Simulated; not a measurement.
# Angle-resolved view of monolayer PbBiIO2, part 2 of 3

How far below the vacuum do the levels of monolayer PbBiIO2 lie, and where along the normal do they sit? Spin–orbit coupling is left out of the bands unless a step names it.

DFT, LDA, plane-wave PAW, default files, scalar-relativistic.

So far, gap on the k-mesh (eV): step 2 (the crystal that the slab is cut from) 1.67.

### Step 3. Relaxation

System of this step: BiPbIO2. The cell holds 5 atoms: 1 I, 1 Bi, 2 O and 1 Pb. Its edges and angles: a = 4.073 Å, b = 4.073 Å, c = 19.634 Å, α = 90.0°, β = 90.0°, γ = 90.0°. It derives from BiPbIO2. How the cell was made: sheets cut from a layered crystal; 1 sheet. Regions: L1, 1 atom (1 I); L2, 1 atom (1 Bi); L3, 2 atoms (2 O); rest, 1 atom (1 Pb). Vacuum lies along c.

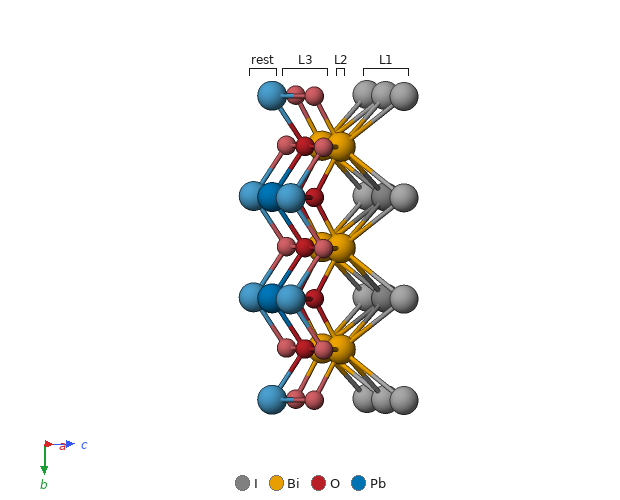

The cell of this step (iodine grey, bismuth orange, oxygen red, lead blue). 1×2×1 cells are drawn. Some periodic images of atoms are drawn too.

The cut or typed positions aren't at rest, and spectra shift with geometry, so the relaxation comes first. A dipole correction cancels the field between unlike faces. A dispersion term is on. Its parameters are those fitted for PBE, a rough choice beside LDA, which binds strongly by itself.

Contents of input.yaml:

```yaml
crystal:
  lattice:
    - [4.073462, 0.0, 0.0]
    - [0.0, 4.073462, 0.0]
    - [0.0, 0.0, 19.6339473151]
  atoms:
    - { symbol: I, position: [0.5, 0.5, 0.61800855] }
    - { symbol: Bi, position: [0.0, 0.0, 0.505490324] }
    - { symbol: O, position: [0.5, 0.0, 0.450483849] }
    - { symbol: O, position: [0.0, 0.5, 0.450483849] }
    - { symbol: Pb, position: [0.5, 0.5, 0.38199145] }
kpoints:
  mp_grid: { grid: [6, 6, 1] }
scf:
  occupations: { method: fermi_dirac, width: 0.02 }
  n_extra_bands: 8
hamiltonian:
  xc: lda
  pseudopotentials: { kind: paw }
  dispersion: d3bj
output:
  forces: true
  write_potential: true
  volumetric_format: []
efield:
  axis: 3
  dipole_correction: true
relax:
  f_tol: 0.03
  max_steps: 45
```

Started as:

```
$ dft run input.yaml --threads 2 --pin off --max-ram 4096MiB --backend cpu --events-out ev --progress --plain --runs-dir out
```

Numbers of over 12 decimals in the logs are rounded to 6 here.

Log:

```text
Warning: the engine holds no damping parameters fitted to this dispersion correction and functional, so the run takes those fitted to pbe (hamiltonian.dispersion, under Limitations)
[...]
Crystal: 5 atoms, lattice volume = 325.788 Å³
Basis set: ecut = 420 eV, 6393 PW (Γ)
Bands: 37, of which v1, the nominal top of the filled ones, is band 29 counted from 1 (28 counted from 0)
Symmetry: 8 space group operations
[...]
k-points: 10 of 36
[...]
SCF iter   1: F=—  HF=-32154.841444 eV  |F-HF|=—  |Δ(HF+E_count)|=         —  Δρ=8.45e-3  dr2=2.91e-1  ethr=1.77e-3  p=-0.362 e·Å  D=-2.01e-1 V/Å  ΔV_dip=3.95 eV  dr2_dipole=1.20e-2  V_vac-E_F(+/−)=6.42/2.47 eV  ⟨swp⟩=8.5  Hψ=1883  notcnv=0
efield: sawtooth ramp at fractional position 0.9500 (placed from the atoms, in the widest stretch of the axis that holds none; the zero of the levels goes with the place), width 0.1000; the density the first Hamiltonian is built on has a dipole p = -0.362 e·Å; the dipole correction subtracts the counter field D = -2.01e-1 V/Å, which shifts the + side's vacuum level by +3.95 eV against the − side's; the planar-averaged density in the ramp window peaks in size at 3.7e-5 e/Å³
[...]
SCF iter   2: F=—  HF=-32154.865421 eV  |F-HF|=—  |Δ(HF+E_count)|=   2.40e-2  Δρ=9.15e-3  dr2=9.03e-1  ethr=5.02e-4  p=-0.417 e·Å  D=-2.31e-1 V/Å  ΔV_dip=4.54 eV  dr2_dipole=2.42e-1  V_vac-E_F(+/−)=6.58/2.04 eV  ⟨swp⟩=3.1  Hψ=740  notcnv=0  defer=17  recentre
[...]
SCF iter   7: F=-32154.786564 eV  HF=-32154.786573 eV  |F-HF|=8.76e-6  |Δ(HF+E_count)|=   1.04e-6  Δρ=1.50e-5  dr2=8.03e-6  ethr=3.88e-8  p=-0.380 e·Å  D=-2.11e-1 V/Å  ΔV_dip=4.14 eV  dr2_dipole=6.02e-6  V_vac-E_F(+/−)=6.32/2.18 eV  ⟨swp⟩=11.8  Hψ=3353  notcnv=0
SCF 1 converged in 7 iterations: F = -32154.786564 eV  dr2 = 8.03e-6
[...]
relax step   1: F+E_penalty+E_count = -32154.78656381 eV  Δ(F+E_penalty+E_count) = +0.000e0 eV  max|allowed force component| = 2.542e0 eV/Å  Δτ_max = 0.0000 Å  (7 SCF iters, dr2 threshold 2.25e-5 eV, accepted)
[...]
iter 1 solved again at ethr=1.58e-3 eV; its pass at ethr=3.10e-3 eV (dr2=9.17e-1 eV) is discarded
SCF iter   1: F=—  HF=-32155.499280 eV  |F-HF|=—  |Δ(HF+E_count)|=         —  Δρ=6.79e-3  dr2=9.24e-1  ethr=1.58e-3  p=-0.380 e·Å  D=-2.11e-1 V/Å  ΔV_dip=4.14 eV  dr2_dipole=3.35e-1  V_vac-E_F(+/−)=6.39/2.24 eV  ⟨swp⟩=1.0  Hψ=1684  notcnv=0  defer=3
efield: sawtooth ramp at fractional position 0.9500 (handed on by an earlier solve), width 0.1000; the density the first Hamiltonian is built on has a dipole p = -0.380 e·Å; the dipole correction subtracts the counter field D = -2.11e-1 V/Å, which shifts the + side's vacuum level by +4.14 eV against the − side's; the planar-averaged density in the ramp window peaks in size at 8.4e-6 e/Å³
[...]
SCF iter   2: F=—  HF=-32155.478940 eV  |F-HF|=—  |Δ(HF+E_count)|=   2.03e-2  Δρ=8.50e-3  dr2=9.82e-1  ethr=1.58e-3  p=-0.084 e·Å  D=-4.64e-2 V/Å  ΔV_dip=0.91 eV  dr2_dipole=3.12e-1  V_vac-E_F(+/−)=5.27/4.36 eV  ⟨swp⟩=5.4  Hψ=822  notcnv=0  defer=12
[...]
SCF iter   6: F=-32155.302875 eV  HF=-32155.302926 eV  |F-HF|=5.15e-5  |Δ(HF+E_count)|=   4.48e-5  Δρ=9.02e-5  dr2=5.35e-5  ethr=1.72e-7  p=-0.227 e·Å  D=-1.26e-1 V/Å  ΔV_dip=2.48 eV  dr2_dipole=1.49e-5  V_vac-E_F(+/−)=5.80/3.32 eV  ⟨swp⟩=12.2  Hψ=3810  notcnv=0
SCF 2 converged in 6 iterations: F = -32155.302875 eV  dr2 = 5.35e-5
relax step   2: F+E_penalty+E_count = -32155.30287453 eV  Δ(F+E_penalty+E_count) = -5.163e-1 eV  max|allowed force component| = 9.153e-1 eV/Å  Δτ_max = 0.1993 Å  (6 SCF iters, dr2 threshold 1.00e-4 eV, accepted)
[...]
SCF iter   6: F=-32155.462433 eV  HF=-32155.462459 eV  |F-HF|=2.63e-5  |Δ(HF+E_count)|=   8.79e-7  Δρ=8.38e-5  dr2=2.70e-5  ethr=9.03e-8  p=-0.210 e·Å  D=-1.17e-1 V/Å  ΔV_dip=2.29 eV  dr2_dipole=5.08e-6  V_vac-E_F(+/−)=5.84/3.55 eV  ⟨swp⟩=13.5  Hψ=3856  notcnv=0
SCF 3 converged in 6 iterations: F = -32155.462433 eV  dr2 = 2.70e-5
relax step   3: F+E_penalty+E_count = -32155.46243252 eV  Δ(F+E_penalty+E_count) = -1.596e-1 eV  max|allowed force component| = 2.720e-1 eV/Å  Δτ_max = 0.1951 Å  (6 SCF iters, dr2 threshold 5.24e-5 eV, accepted)
[...]
relax step   4: F+E_penalty+E_count = -32155.47579204 eV  Δ(F+E_penalty+E_count) = -1.336e-2 eV  max|allowed force component| = 5.773e-2 eV/Å  Δτ_max = 0.0899 Å  (6 SCF iters, dr2 threshold 6.53e-6 eV, accepted)
SCF iter   1: F=—  HF=-32155.476455 eV  |F-HF|=—  |Δ(HF+E_count)|=         —  Δρ=2.87e-4  dr2=4.03e-4  ethr=7.18e-6  p=-0.204 e·Å  D=-1.13e-1 V/Å  ΔV_dip=2.22 eV  dr2_dipole=7.98e-6  V_vac-E_F(+/−)=5.87/3.64 eV  ⟨swp⟩=3.1  Hψ=849  notcnv=0  defer=20
[...]
SCF iter   7: F=-32155.476458 eV  HF=-32155.476458 eV  |F-HF|=6.10e-9  |Δ(HF+E_count)|=   2.14e-8  Δρ=2.18e-6  dr2=1.39e-8  ethr=1.72e-10  p=-0.204 e·Å  D=-1.13e-1 V/Å  ΔV_dip=2.22 eV  dr2_dipole=3.44e-10  V_vac-E_F(+/−)=5.87/3.65 eV  ⟨swp⟩=10.1  Hψ=2601  notcnv=0
SCF 5 converged in 7 iterations: F = -32155.476458 eV  dr2 = 1.39e-8
relax step   5: F+E_penalty+E_count = -32155.47645762 eV  Δ(F+E_penalty+E_count) = -6.656e-4 eV  max|allowed force component| = 1.293e-2 eV/Å  Δτ_max = 0.0140 Å  (7 SCF iters, accepted)
NSCF: frozen V_eff on 10 k-points
the band table was solved once a step of the walk had ended and its energy, with any forces and stress, was formed, with the checks that follow a solve (2117 applications of the Hamiltonian). They found nothing against the state; the energy, forces and stress were not computed again (output.eigenvalues in the input reference)
WARN: The output density's exchange-correlation potential varies sharply where the density is thin. Do not read a vacuum level from v_tot or v_xc, or from such a field of the output density. On a cell that repeats whose density bears no net charge and no dipole along the vacuum's axis use v_es (v_loc + v_h of the components); under efield.dipole_correction with no amplitude use v_es + v_field, which holds any externa [...]
SCF converged after 7 iterations
Free energy (F): -32155.476458 eV
[...]
Internal energy: -32155.476458 eV  (E = F + TS)
E sigma→0 (E₀):  -32155.476458 eV
Fermi energy:    -0.039716 eV
Dipole field:    D = -0.113184 V/Å  (p = -0.203779 e·Å, saw-weighted, corrected)
Work function:   Φ+ = 5.8693 eV   Φ− = 3.6470 eV
Levels:          The Fermi level and band energies are counted from a zero that moves with the ramp; work functions are not
[...]
--- Forces (eV/Å), atoms counted from 1 ---
  atom   1  I      0.00000000     0.00000000     0.00103177
  atom   2  Bi     0.00000000     0.00000000    -0.01321107
  atom   3  O     -0.00000000     0.00000000     0.00359339
  atom   4  O      0.00000000     0.00000000     0.00359339
  atom   5  Pb     0.00000000     0.00000000     0.00359459
  max |Σ_I F_I| component: 1.40e-3 eV/Å
--- Band table (eV; the first three rows and the last of 10) ---
  k-point 0: bands = [... 25 lower, -2.1027, -1.4485, -1.3778, -1.3778, 0.7740, 1.2311, 3.7753, 3.8399, ... 4 higher]
  k-point 1: bands = [... 25 lower, -2.1247, -1.5861, -1.3897, -1.2670, 1.6171, 1.7374, 3.2650, 3.7712, ... 4 higher]
  k-point 2: bands = [... 25 lower, -2.1176, -1.4524, -1.3232, -1.0143, 2.3045, 2.8258, 3.2305, 3.3173, ... 4 higher]
  k-point 9: bands = [... 25 lower, -2.7067, -2.2933, -2.0367, -1.2605, 2.1070, 2.1070, 3.2922, 4.2830, ... 4 higher]
--- Relaxed structure (5 steps of the walk, 5 accepted, 0 SCFs on fresh bases) ---
  F+E_penalty+E_count = -32155.47645762 eV   max|allowed force component| = 1.293e-2 eV/Å
  atoms:
    - { symbol: I, position: [0.5, 0.5, 0.597627] }
    - { symbol: Bi, position: [0, 0.0, 0.511233] }
    - { symbol: O, position: [0.5, 0.0, 0.451343] }
    - { symbol: O, position: [0, 0.5, 0.451343] }
    - { symbol: Pb, position: [0.5, 0.5, 0.394911] }
```

It took 23 s on 2 threads of Arm Neoverse V2, shared host; peak memory 0.53 GiB; 45 s of CPU time.

The steps of the relaxation:

| step | energy less that of the first step (eV) | largest force component (eV/Å) |
| --- | --- | --- |
| 1 | 0.0000 | 2.5417 |
| 2 | -0.5163 | 0.9153 |
| 3 | -0.6759 | 0.2720 |
| 4 | -0.6892 | 0.0577 |
| 5 | -0.6899 | 0.0129 |

Forces are held to the 8 operations that the run works with; a distortion that breaks them can't arise in this run.

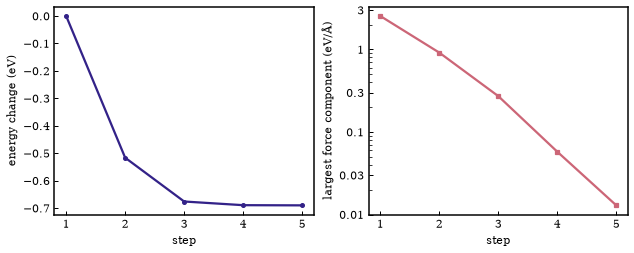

Energy and largest force along the relaxation.

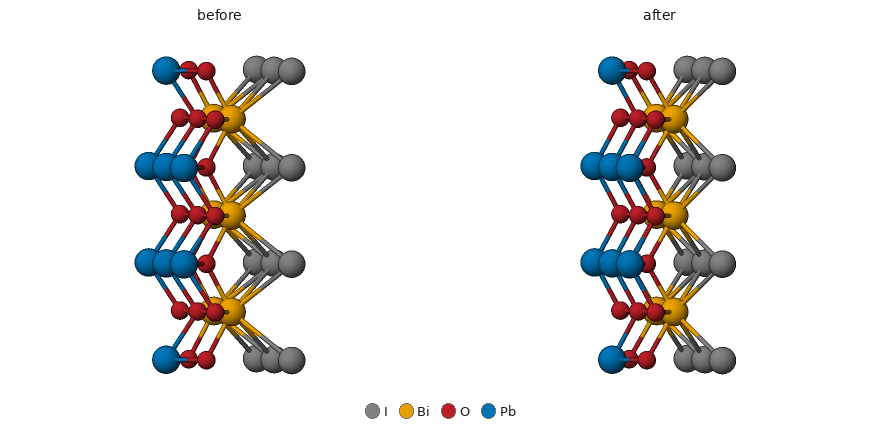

Before and after, at one scale.

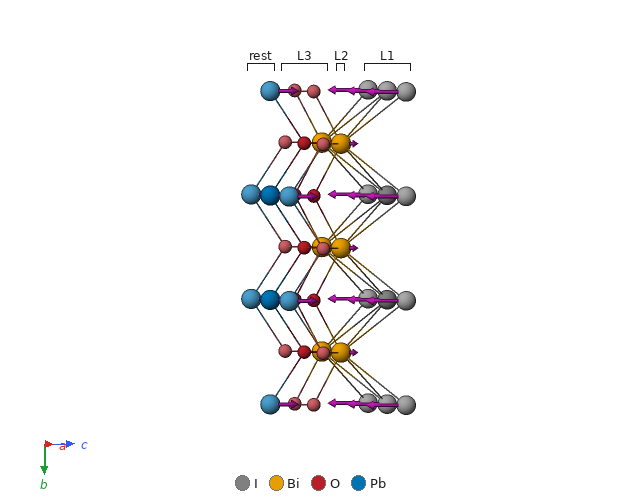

Displacements in the relaxation, exaggerated; the longest in the cell stands for 0.40 Å. 1×2×1 cells are drawn. Some periodic images of atoms are drawn too.

The atoms that moved most (Å):

```
atom     dx     dy      dz  length
  I1  0.000  0.000  -0.400   0.400
 Pb5  0.000  0.000   0.254   0.254
 Bi2  0.000  0.000   0.113   0.113
  O3  0.000  0.000   0.017   0.017
  O4  0.000  0.000   0.017   0.017
```

Final coordinates:

```xyz
5
Lattice="4.0735 0.0000 0.0000 0.0000 4.0735 0.0000 0.0000 0.0000 19.6339" Properties=species:S:1:pos:R:3
I     2.0367    2.0367   11.7338
Bi    0.0000    0.0000   10.0375
O     2.0367    0.0000    8.8617
O     0.0000    2.0367    8.8617
Pb    2.0367    2.0367    7.7537
```

Numbers from this step:

```
free energy                                                         : -32155.4765 eV
Fermi energy                                                        : -0.03972 eV
gap on the k-mesh                                                   : 1.641 eV
ionisation potential, upper face                                    : 6.697 eV
upper vacuum level less the lowest empty level (Kohn–Sham affinity) : 5.055 eV
ionisation potential, lower face                                    : 4.475 eV
```

The relaxation ends 138 meV an atom lower, with a largest force component of 0.013 eV/Å.

### Step 4. Layer-resolved bands, DOS and potential

The main run: bands along the zone's path, the projected DOS and the planar potential.

Contents of input.yaml:

```yaml
crystal:
  lattice:
    - [4.073462, 0.0, 0.0]
    - [0.0, 4.073462, 0.0]
    - [0.0, 0.0, 19.6339473151]
  atoms:
    - { symbol: I, position: [0.5, 0.5, 0.5976269243] }
    - { symbol: Bi, position: [0.0, 0.0, 0.5112333116] }
    - { symbol: O, position: [0.5, 0.0, 0.4513434786] }
    - { symbol: O, position: [0.0, 0.5, 0.4513434786] }
    - { symbol: Pb, position: [0.5, 0.5, 0.3949108289] }
kpoints:
  mp_grid: { grid: [6, 6, 1] }
scf:
  occupations: { method: fermi_dirac, width: 0.02 }
  n_extra_bands: 8
hamiltonian:
  xc: lda
  pseudopotentials: { kind: paw }
output:
  forces: true
  write_potential: true
  volumetric_format: []
  efg: { contact_densities: true }
  dos:
    projected: true
    de: 0.05
    e_range: [-30, 12]
    method: { smearing: { sigma: 0.12, scheme: gaussian } }
  eigenstates:
    kpoints:
      - [0.5, 0.5, 0.0]
      - [0.475, 0.475, 0.0]
      - [0.45, 0.45, 0.0]
      - [0.425, 0.425, 0.0]
      - [0.4, 0.4, 0.0]
      - [0.375, 0.375, 0.0]
      # [... 40 more points ...]
      - [0.5, 0.42857143, 0.0]
      - [0.5, 0.46428571, 0.0]
    e_range: [-8.0, 6.0]
    unfold:
      supercell_matrix: [[1, 0, 0], [0, 1, 0], [0, 0, 1]]
      layers:
        axis: 3
        edges: [0.178263, 0.429989, 0.477987, 0.522013, 0.570011, 0.821737]
efield:
  axis: 3
  dipole_correction: true
```

Log:

```text
[...]
Crystal: 5 atoms, lattice volume = 325.788 Å³
Basis set: ecut = 420 eV, 6393 PW (Γ)
Bands: 37, of which v1, the nominal top of the filled ones, is band 29 counted from 1 (28 counted from 0)
Symmetry: 8 space group operations
[...]
k-points: 10 of 36
[...]
SCF iter   1: F=—  HF=-32154.479630 eV  |F-HF|=—  |Δ(HF+E_count)|=         —  Δρ=7.22e-3  dr2=2.41e-1  ethr=1.77e-3  p=-0.271 e·Å  D=-1.51e-1 V/Å  ΔV_dip=2.96 eV  dr2_dipole=4.38e-2  V_vac-E_F(+/−)=6.24/3.28 eV  ⟨swp⟩=9.8  Hψ=1974  notcnv=0  defer=1
[...]
SCF iter   8: F=-32154.427125 eV  HF=-32154.427125 eV  |F-HF|=3.10e-9  |Δ(HF+E_count)|=   7.44e-8  Δρ=3.89e-6  dr2=5.20e-8  ethr=1.72e-10  p=-0.204 e·Å  D=-1.13e-1 V/Å  ΔV_dip=2.22 eV  dr2_dipole=1.75e-9  V_vac-E_F(+/−)=5.87/3.65 eV  ⟨swp⟩=19.9  Hψ=3631  notcnv=0
SCF 1 converged in 8 iterations: F = -32154.427125 eV  dr2 = 5.20e-8
[...]
efield: sawtooth ramp at fractional position 0.9463 (kept from the solve that this one continues, or follows in the run), width 0.1000; the density the first Hamiltonian is built on has a dipole p = -0.204 e·Å; the dipole correction subtracts the counter field D = -1.13e-1 V/Å, which shifts the + side's vacuum level by +2.22 eV against the − side's; the planar-averaged density in the ramp window peaks in size at 3.8e-6 e/Å³
[...]
SCF converged after 8 iterations
Free energy (F): -32154.427125 eV
[...]
Internal energy: -32154.427125 eV  (E = F + TS)
E sigma→0 (E₀):  -32154.427125 eV
Fermi energy:    -0.031340 eV
Dipole field:    D = -0.113210 V/Å  (p = -0.203825 e·Å, saw-weighted, corrected)
Work function:   Φ+ = 5.8695 eV   Φ− = 3.6467 eV
[...]
--- Forces (eV/Å), atoms counted from 1 ---
  atom   1  I     -0.00000000     0.00000000     0.10165103
  atom   2  Bi     0.00000000     0.00000000     0.00238269
  atom   3  O      0.00000000     0.00000000    -0.01464836
  atom   4  O      0.00000000     0.00000000    -0.01464836
  atom   5  Pb    -0.00000000     0.00000000    -0.07614336
  max |Σ_I F_I| component: 1.41e-3 eV/Å
[...]
atom   1  I  V_zz =   -11.974342   η = 0.0000   by run symmetry: allowed
            electrostatic potential = -8881.069453 V   contact ρ = 1597659.486492 e/Å³
  atom   2  Bi V_zz =    -5.495846   η = 0.0000   by run symmetry: allowed
            electrostatic potential = -17818.270326 V   contact ρ = 17837927.139402 e/Å³
  atom   3  O  V_zz =    +2.526564   η = 0.8787   by run symmetry: allowed
            electrostatic potential = -614.873507 V   contact ρ = 2127.467713 e/Å³
  atom   4  O  V_zz =    +2.526564   η = 0.8787   by run symmetry: allowed
            electrostatic potential = -614.873507 V   contact ρ = 2127.467713 e/Å³
  atom   5  Pb V_zz =   -13.472559   η = 0.0000   by run symmetry: allowed
            electrostatic potential = -17468.163866 V   contact ρ = 16469074.331832 e/Å³
--- Band table (eV; the first three rows and the last of 10) ---
  k-point 0: bands = [... 25 lower, -2.0943, -1.4401, -1.3694, -1.3694, 0.7824, 1.2395, 3.7788, 3.8483, ... 4 higher]
  k-point 1: bands = [... 25 lower, -2.1164, -1.5778, -1.3813, -1.2586, 1.6255, 1.7458, 3.2734, 3.7796, ... 4 higher]
  k-point 2: bands = [... 25 lower, -2.1092, -1.4440, -1.3148, -1.0059, 2.3129, 2.8342, 3.2389, 3.3258, ... 4 higher]
  k-point 9: bands = [... 25 lower, -2.6983, -2.2849, -2.0283, -1.2521, 2.1154, 2.1154, 3.3006, 4.2915, ... 4 higher]
```

Elapsed: 37 s, on 2 threads; peak memory 0.74 GiB; 73 s of CPU time.

This step gave:

```
free energy                                    : -32154.4271 eV
Fermi energy                                   : -0.03134 eV
share of occupied states in no projected shell : 0.0039 of the occupied states in the window
```

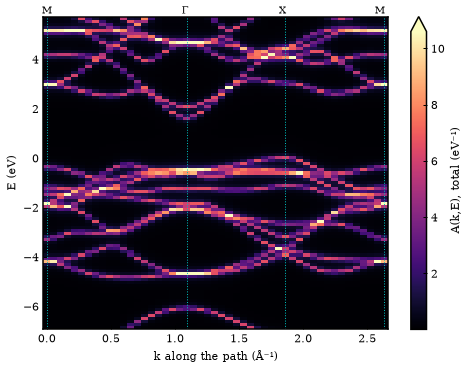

A(k,E), total over k along the path and E. Zero: valence-band maximum.

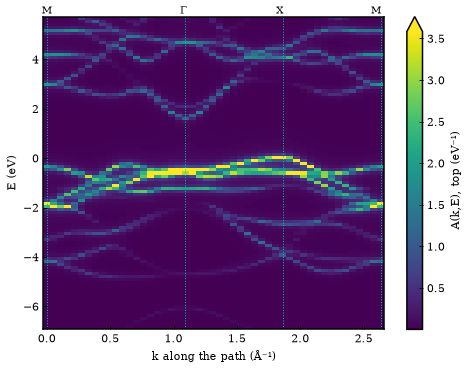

A(k,E), top over k along the path and E. Zero: valence-band maximum.

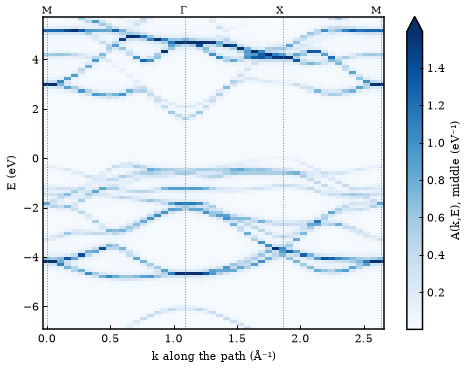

A(k,E), middle over k along the path and E. Zero: valence-band maximum.

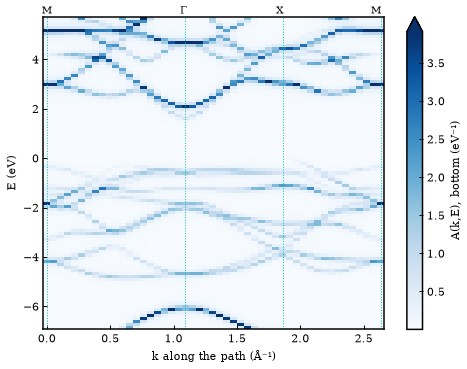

A(k,E), bottom over k along the path and E. Zero: valence-band maximum.

Peaks of A(k,E) at the labelled points: for each region the eleven nearest the zero at most, each over 6 % of that point's highest, and the highest may be left out; weight and spread sum the levels within three half widths or 0.3 eV, so near peaks share levels. Peaks of the spectral function, the first 40 of 104 rows:

| point | weight on | E (eV) | A (1/eV) | weight near the peak | rms spread of levels (eV) |
| --- | --- | --- | --- | --- | --- |
| M | total | -4.13 | 12.72 | 2 | 0 |
| M | total | -3.27 | 6.439 | 1 | 0 |
| M | total | -1.87 | 16.58 | 3 | 0.021 |
| M | total | -1.43 | 6.761 | 2 | 0.128 |
| M | total | -1.17 | 6.716 | 2 | 0.128 |
| M | total | -0.39 | 6.437 | 1 | 0 |
| M | total | 2.97 | 12.53 | 2 | 0 |
| M | total | 4.17 | 6.272 | 1 | 0 |
| M | total | 5.15 | 12.76 | 2 | 0 |
| M | top | -4.13 | 1.671 | 0.262 | 0 |
| M | top | -3.27 | 0.711 | 0.109 | 0 |
| M | top | -1.89 | 7.137 | 1.198 | 0.012 |
| M | top | -0.39 | 3.013 | 0.472 | 0 |
| M | top | 2.97 | 1.949 | 0.311 | 0 |
| M | top | 4.17 | 2.329 | 0.374 | 0 |
| M | top | 5.15 | 1.686 | 0.264 | 0 |
| M | middle | -4.13 | 2.861 | 0.451 | 0 |
| M | middle | -3.27 | 0.385 | 0.059 | 0 |
| M | middle | -1.85 | 0.955 | 0.18 | 0.023 |
| M | middle | -1.43 | 0.421 | 0.113 | 0.128 |
| M | middle | -1.17 | 0.346 | 0.113 | 0.128 |
| M | middle | -0.39 | 0.229 | 0.035 | 0 |
| M | middle | 2.97 | 1.998 | 0.319 | 0 |
| M | middle | 4.17 | 0.76 | 0.121 | 0 |
| M | middle | 5.15 | 1.574 | 0.247 | 0 |
| M | bottom | -4.13 | 2.841 | 0.447 | 0 |
| M | bottom | -3.27 | 0.699 | 0.107 | 0 |
| M | bottom | -1.85 | 4.021 | 0.733 | 0.021 |
| M | bottom | -1.43 | 0.601 | 0.182 | 0.128 |
| M | bottom | -1.17 | 0.691 | 0.182 | 0.128 |
| M | bottom | -0.39 | 0.664 | 0.102 | 0 |
| M | bottom | 2.97 | 5.588 | 0.893 | 0 |
| M | bottom | 5.15 | 5.437 | 0.851 | 0 |
| Γ | total | -6.07 | 6.354 | 1 | 0 |
| Γ | total | -4.67 | 12.68 | 2 | 0 |
| Γ | total | -2.03 | 13.02 | 3 | 0.079 |
| Γ | total | -1.85 | 7.376 | 3 | 0.079 |
| Γ | total | -1.23 | 6.541 | 1 | 0 |
| Γ | total | -0.51 | 14.98 | 3 | 0.033 |
| Γ | total | 1.65 | 6.369 | 1 | 0 |

(Continued in part 3 of 3.)

[Logs are printed without paths, hosts, clocks, repeated set-up lines and the standing remarks that a program may print on its own settings, such as how far it seeks lower states.]

[Hosts, paths, dates, database ids (printed as entryN), source tags and the programs' standing remarks are cut or masked in the printed files.]

[Maps of the electrostatic potential energy from the program leave out the sawtooth potential of an applied field or a dipole correction, so their vacuum need not be flat; work functions include it.]
